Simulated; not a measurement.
# Li vacancy in Li₆MgBr₈: how the atoms around it move

A Li vacancy in Li₆MgBr₈, a crystal with space group Fm3̄m: charge state +1, in a supercell of 59 atoms whose total spin moment was set to 2 μB. The atoms were relaxed with PBEsol.

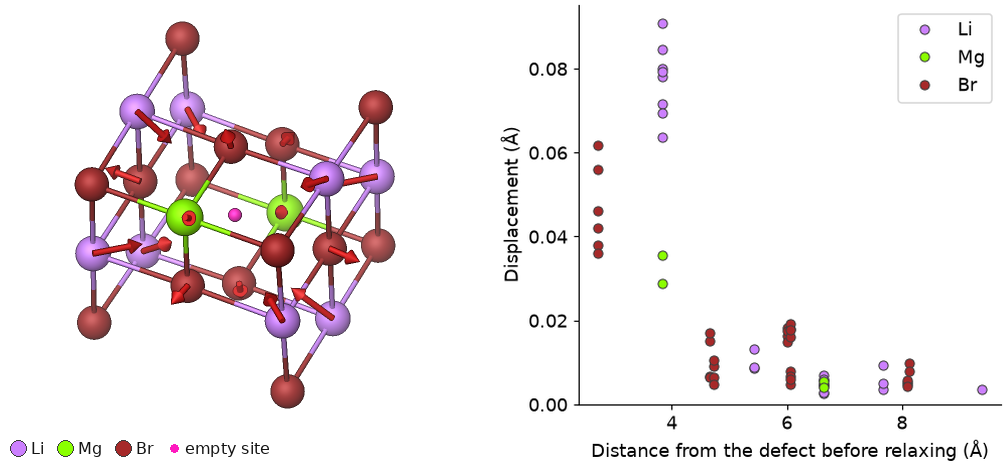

Left: the surroundings of the defect before relaxing, with arrows 17 times as long as the displacements. Right: how far each atom moves.

The nearest neighbours of the empty site are six Br. Their distance from it grows from 2.71 to 2.76 Å on average. The largest displacement is 0.09 Å; beyond 5.4 Å, half the shortest distance between a defect and its periodic image, no atom moves by more than 0.02 Å.

Cost of the run (relaxation of atoms, PBEsol, spin-polarised, Li23Mg4Br32, 59 atoms, charge +1, k-mesh 1×1×1, cutoff 420 eV): 2.7 min of wall time on 4 threads of Arm Neoverse V2, shared host.
